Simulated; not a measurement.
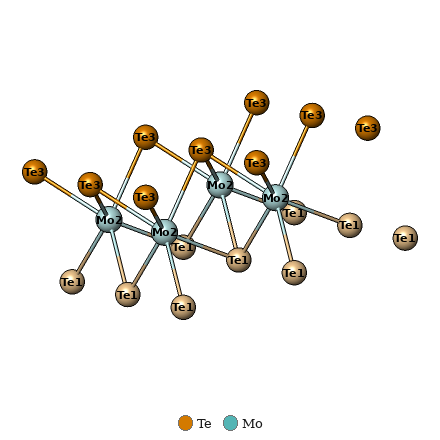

The system is H on a two-dimensional sheet of Te₂Mo (1H type) (3 atoms of substrate and one adsorbate in a 1 × 1 cell); the picture shows it without the atoms that are moved over the map. H is moved over the surface cell; relaxed at each place: the height of the adsorbate's atoms; substrate rigid; the origin of the map has the adsorbate above Te3. Places are given modulo a cell vector. The map is drawn in real space over the plane of the surface. Grid: 6 × 6 points; 10 points were computed and 26 follow by symmetry. Energies are in eV, from the lowest grid point. Energies and slopes of some neighbouring points disagree (a jump in structure or state, or too coarse a mesh). At some places the adsorbate sinks to or below the level of the top layer. The magnetic moment jumps between some neighbouring points. With one adsorbate in each 1 × 1 cell, its nearest image is 3.5 Å away, so neighbouring adsorbates interact. The calculation used DFT PBE+D3(BJ), scalar-relativistic, plane waves, PAW. Settings: cutoff 420 eV, k-mesh 9×9×1, gaussian smearing 0.05 eV, spin-polarised.

Range: position of H4 along the first surface vector from 0.000 to 0.833; position of H4 along the second surface vector from 0.000 to 0.833.

> What landscape does the calculation give?

The lowest grid point is at a place at or below the level of the top layer, (4/6, 2/6) of the cell vectors. The highest grid point, a place at or below the level of the top layer, (0/6, 3/6) of the cell vectors, lies 1.60 eV above the lowest. At the lowest point the adsorbate has 3 Mo at 2.02 Å as nearest neighbours, at the highest 1 Mo at 1.75 Å and 2 Te at 1.79 Å. Its relaxed height above the top atom is −1.82 Å at the lowest and −0.39 Å at the highest point.

```tsv
second ↓, first →	0/6	1/6	2/6	3/6	4/6	5/6
5/6	1.11	1.11	1.18	1.18	1.11	1.11
4/6	0.92	1.18	1.26	1.18	0.92	0.86
3/6	1.60	1.18	1.18	1.60	0.79	0.79
2/6	0.92	1.11	0.92	0.79	0.00	0.79
1/6	1.11	1.11	0.86	0.79	0.79	0.86
0/6	1.25	1.11	0.92	1.60	0.92	1.11
```

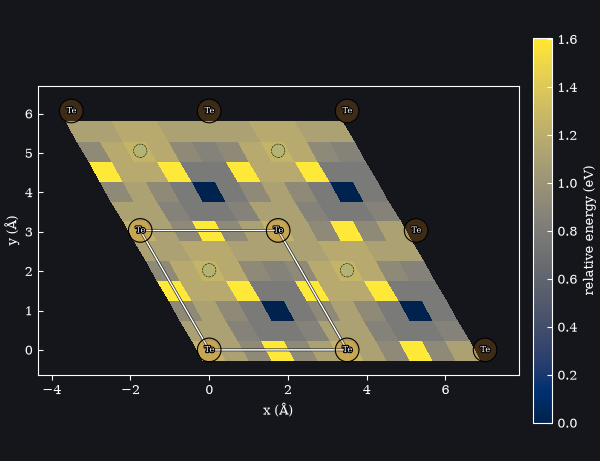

In the figure: one coloured cell a grid point, labelled circles for the atoms of the top layer and small ones for the second layer, the outline of one cell of the 2 × 2 shown.

The whole map (10 points run) took 17 min on 2 threads of Arm Neoverse V1 (shared host).

PAW datasets: the set soft_1.
